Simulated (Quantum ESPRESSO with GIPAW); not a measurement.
# PF₅: ³¹P shift tensor and powder pattern

PF₅ (space group P6₃/mmc, No. 194). Shieldings were computed by the GIPAW method with PBEsol in Quantum ESPRESSO, after the atoms had been relaxed in the given cell. The plot shows what the P site would give in a powder that doesn't spin, from the shielding tensor alone; couplings to other nuclei are left out, and 2.6 ppm of broadening is added. No reference line is used, so all values count from the isotropic shift.

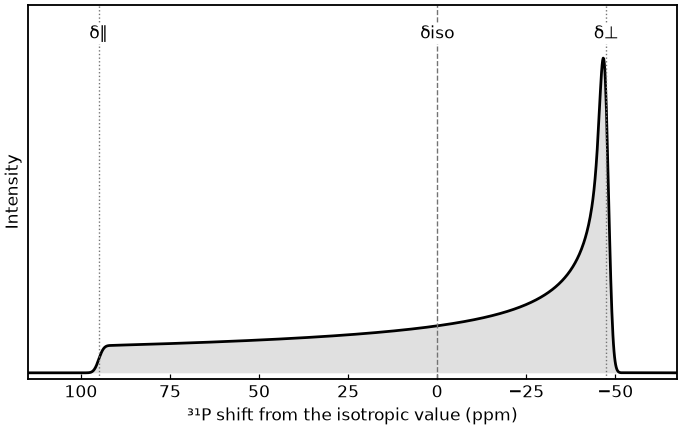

Each P atom has five F at 1.55 to 1.60 Å. Two of the three principal shifts coincide, so the pattern has one high edge at δ⊥ = −47.5 ppm, where the field lies across the unique axis, and runs out at δ∥ = 95.0 ppm, where it lies along it. Far more crystallites have the axis across the field than along it, which is why the edge at δ⊥ is the high one. The span is 142.5 ppm. Fast spinning at the magic angle would gather all this into one line at zero, the mean of the three. Whether PF₅ takes this structure at room conditions isn't tested here.

Wall times in the study that this comes from, which may hold more runs than are used here (PBEsol, PF5, 12 atoms, k-mesh 3×3×3, cutoff 55 Ry), all on 4 MPI ranks of Arm Neoverse V1, shared host:

| program | run | wall time |
| --- | --- | --- |
| Quantum ESPRESSO's pw.x | SCF | 29 s |
| Quantum ESPRESSO's gipaw.x | NMR shieldings | 3.9 min |

Each time is that of one step. Some steps read the files of earlier runs, which need not all be listed here.

[This study's Quantum ESPRESSO runs used a patched development version (8.0dev).]
